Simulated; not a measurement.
**Single-point calculation, with input and output: CH5AlF2S**

CH5AlF2S, computed with RKS PBE0-D4/def2-TZVPP.

The geometry is the reactant side of a reaction. The reaction was set up to form Al1–C6 and S2–H5 and to break Al1–S2 and H5–C6 (atoms counted from 1 in the order of the input); sticks are drawn by distance alone. The geometry comes from this level: PBE0-D4/def2-TZVP.

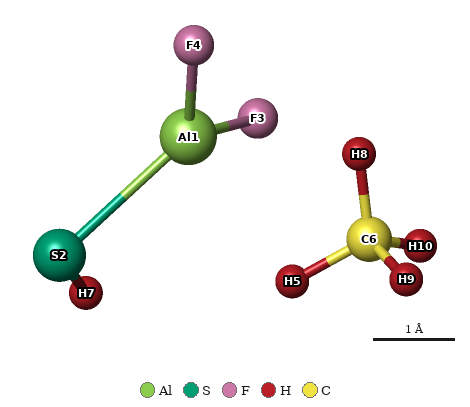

*The structure (ball-and-stick view, seen at a tilt; atoms are numbered from 1 in the order of the input). Sticks mark near contacts.*

The input
```yaml
crystal:
  periodic: [false, false, false]
  atoms:
    - {symbol: Al, position_ang: [0.417696, -0.915234, -0.822961]}
    - {symbol: S, position_ang: [2.497976, -0.330365, -0.678180]}
    - {symbol: F, position_ang: [-0.558075, -0.215941, -1.943865]}
    - {symbol: F, position_ang: [-0.054089, -2.306634, -0.089806]}
    - {symbol: H, position_ang: [0.138334, 0.757905, 0.776355]}
    - {symbol: C, position_ang: [-0.928078, 0.614862, 1.003579]}
    - {symbol: H, position_ang: [2.318116, 0.672173, -1.557120]}
    - {symbol: H, position_ang: [-1.267068, -0.417106, 0.872372]}
    - {symbol: H, position_ang: [-1.043228, 0.860247, 2.058665]}
    - {symbol: H, position_ang: [-1.521483, 1.279994, 0.380962]}
basis:
  gaussian: {orbitals: def2-TZVPP}
hamiltonian: {xc: pbe0, dispersion: d4}
output: {orbitals: {seedname: orbitals}}
```

Run on 4 threads of Arm Neoverse V1, 23 GiB of memory available, shared host.

Launched with:
```bash
dft run in.yaml --threads 4 --pin off --events-out ev --progress --plain --max-ram 9574MiB
```

What the program printed
```
Functional definition: PBE0
  name "PBE0"
  cite "Adamo & Barone, J. Chem. Phys. 110, 6158 (1999) doi:10.1063/1.478522"
  cite "Perdew, Burke & Ernzerhof, Phys. Rev. Lett. 77, 3865 (1996) doi:10.1103/PhysRevLett.77.3865"
  parent pbe
  parameter a = 0.25
  parameter kappa = 0.804
  parameter beta = 0.06672455060314922
  exchange = (1 - a)*pbe_x(kappa = kappa, mu = beta*pi^2/3) + a*exact_x
  correlation = pbe_c(beta = beta)
1402 factors; their error is unknown
mean field evaluation 1: about -23972.5879 eV, gradient 6.7e1 eV
mean field evaluation 2: about -23966.8303 eV, gradient 9.2e1 eV
mean field evaluation 4: about -23980.2527 eV, gradient 2.0e0 eV
mean field evaluation 8: about -23980.2980 eV, gradient 4.8e-2 eV
mean field -23980.29801781 eV, -881.2596977247 hartree, gradient 7.9e-5 eV, S^2 0.000000; 0 other end points of the search recorded, 0 dependent functions left out
reference -23980.29805017 eV, -881.2596989140 hartree; 29, 29 occupied and 218, 218 virtual orbitals, 1402 factors
Total energy: -23980.46174096 eV, -881.2657144396 hartree
```

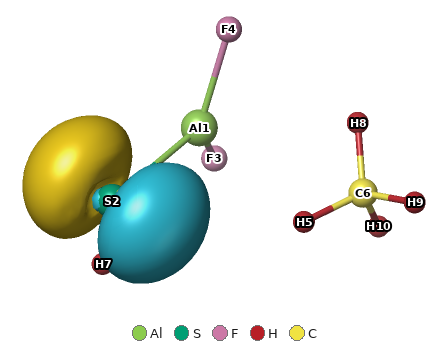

*The HOMO at ±0.2 Å⁻³ᐟ² (yellow and cyan are the two phases), seen at a tilt.*

Its energy is −8.01 eV.

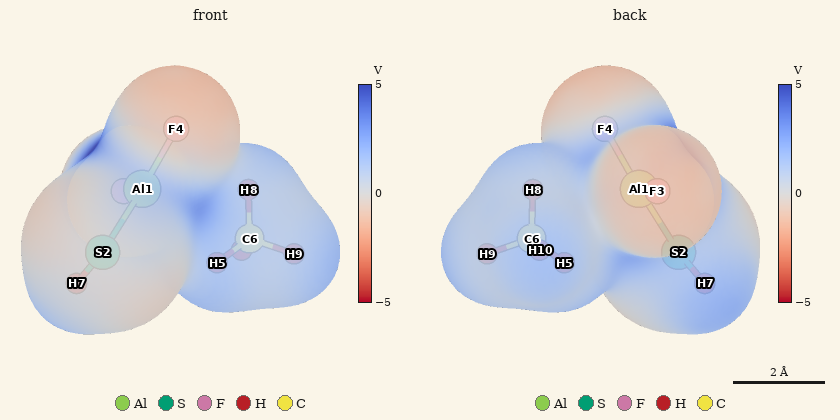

*The electrostatic potential painted on the density surface at 0.004 e/bohr³, seen at a tilt and from behind; red is negative and blue positive.*

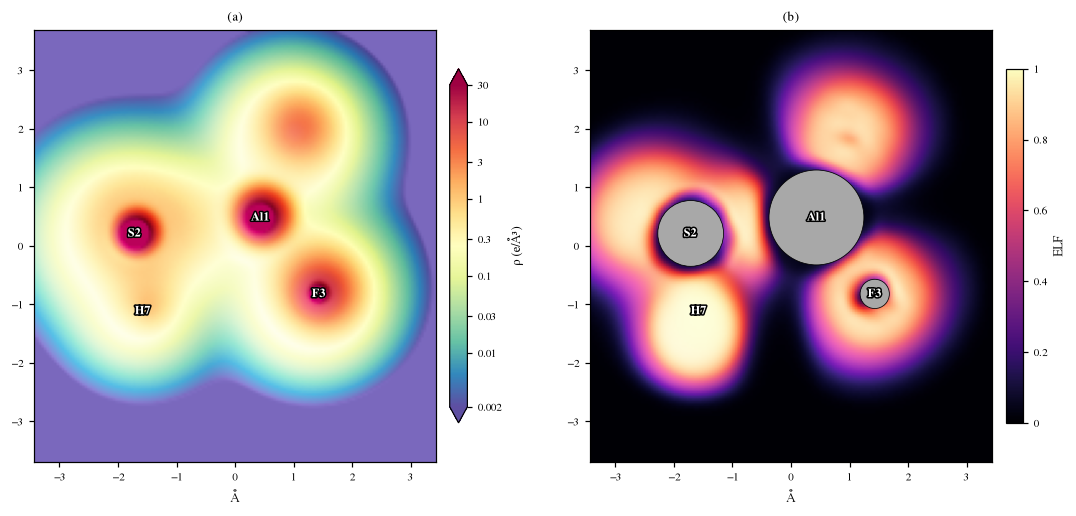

*(a) total electron density; (b) electron localisation function on the plane of atoms S2, Al1 and F3. Grey discs, where drawn, cover atomic cores.*

The section cuts through Al, S, F and H sites. Al–F (1.64 Å): ρ at the midpoint is about 0.94 e/Å³; the ELF peaks at about 0.85 in the valence shell of F, 0.6 Å from its nucleus, and is about 0.35 at the midpoint. Al–S (2.17 Å): ρ is about 0.71 e/Å³ halfway; the ELF peaks at about 0.90 in the valence shell of S, 1.0 Å from its nucleus, and is about 0.90 at the midpoint. S–H (1.35 Å): ρ is about 1.5 e/Å³ halfway; the ELF climbs to about 1 towards the hydrogen, as it does in any bond to H.

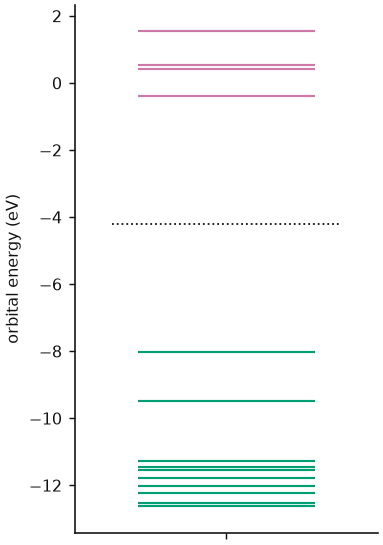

*Orbital energies near the frontier; the dotted line parts filled from empty levels, and levels within 0.02 eV of each other stand side by side.*

Highest filled −8.01 eV, lowest empty −0.38 eV, 7.63 eV apart.

Results in brief

```json
{"quantity": "outcome", "value": "converged"}
{"quantity": "total energy", "value": "−23980.4617 eV"}
{"quantity": "mean-field energy", "value": "−23980.2981 eV"}
{"quantity": "dispersion energy", "value": "−0.1637 eV"}
{"quantity": "SCF solution under orbital rotations", "value": "stable"}
{"quantity": "HOMO", "value": "−8.01 eV"}
{"quantity": "LUMO", "value": "−0.38 eV"}
{"quantity": "wall time", "value": "2.7 s (CPU time 10 s)"}
{"quantity": "peak memory", "value": "0.62 GiB"}
```
